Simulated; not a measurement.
Single-point calculation of Si$_{2}$NH$_{2}$

Si$_{2}$NH$_{2}$, multiplicity 2, computed with UKS B3LYP-D4/def2-TZVPP.

The geometry is a minimum found at another level. The geometry comes from this level: PBE0-D4/def2-TZVP.

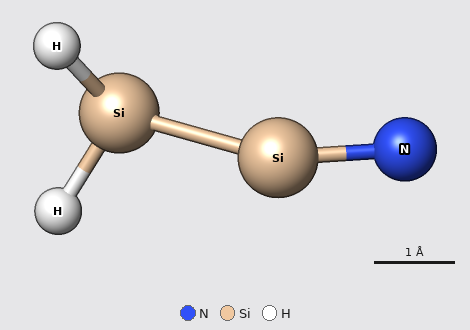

The input geometry (ball-and-stick view, seen at a tilt). Bond lengths as drawn: H–Si 1.49 Å, N–Si 1.60 Å and Si–Si 2.27 Å.

### Input
```yaml
crystal:
  periodic: [false, false, false]
  atoms:
    - {symbol: N, position_ang: [0.062509, -1.824589, 2.121471]}
    - {symbol: Si, position_ang: [-0.232098, -0.597981, 1.137932]}
    - {symbol: Si, position_ang: [0.272395, 0.327520, -0.871999]}
    - {symbol: H, position_ang: [-0.950882, 0.409733, -1.715758]}
    - {symbol: H, position_ang: [0.848087, 1.685307, -0.671646]}
basis:
  gaussian: {orbitals: def2-TZVPP}
magnetization: {spin_polarized: true, initial_magnetization: 1}
hamiltonian: {xc: {name: B3LYP}, dispersion: d4}
```

Run as:
```bash
dft run in.yaml --threads 2 --pin off --events-out ev --progress --plain --max-ram 4352MiB
```

### The program's output
```
Functional definition: B3LYP
  name "B3LYP"
  cite "Stephens, Devlin, Chabalowski & Frisch, J. Phys. Chem. 98, 11623 (1994) doi:10.1021/j100096a001"
  cite "Becke, Phys. Rev. A 38, 3098 (1988) doi:10.1103/PhysRevA.38.3098"
  cite "Lee, Yang & Parr, Phys. Rev. B 37, 785 (1988) doi:10.1103/PhysRevB.37.785"
  cite "Vosko, Wilk & Nusair, Can. J. Phys. 58, 1200 (1980) doi:10.1139/p80-159"
  parameter a0 = 0.2
  parameter ax = 0.72
  parameter ac = 0.81
  exchange = (1 - a0 - ax)*slater_x + ax*b88_x + a0*exact_x
  correlation = (1 - ac)*vwn_rpa_c + ac*lyp_c
855 factors; their error is unknown
mean field evaluation 1: about -17255.7633 eV, gradient 6.3e1 eV
mean field evaluation 2: about -17062.7947 eV, gradient 1.3e2 eV
mean field evaluation 4: about -17269.5288 eV, gradient 2.7e1 eV
mean field evaluation 8: about -17275.5933 eV, gradient 4.3e-1 eV
mean field evaluation 16: about -17275.6261 eV, gradient 5.5e-3 eV
mean field evaluation 32: about -17274.6118 eV, gradient 5.9e0 eV
mean field -17275.62612181 eV, -634.8675501364 hartree, gradient 5.6e-5 eV, S^2 0.876354; 6 other end points of the search recorded, 0 dependent functions left out
reference -17275.62635171 eV, -634.8675585852 hartree; 19, 18 occupied and 124, 125 virtual orbitals, 855 factors
Total energy: -17275.81904850 eV, -634.8746400615 hartree
```

### Results in brief

| quantity | value |
| --- | --- |
| outcome | converged |
| total energy | −17275.8190 eV |
| mean-field energy | −17275.6264 eV |
| dispersion energy | −0.1927 eV |
| ⟨S²⟩ | 0.876 |
| SCF solution under orbital rotations | stable |
| hardware | 2 threads of Arm Neoverse V1, 23 GiB of memory available, shared host |
| wall time | 5.5 s (CPU time 11 s) |
| peak memory | 0.29 GiB |

### Notes

⟨S²⟩ is 0.88 against 0.75 for a pure state: the solution is spin-contaminated.
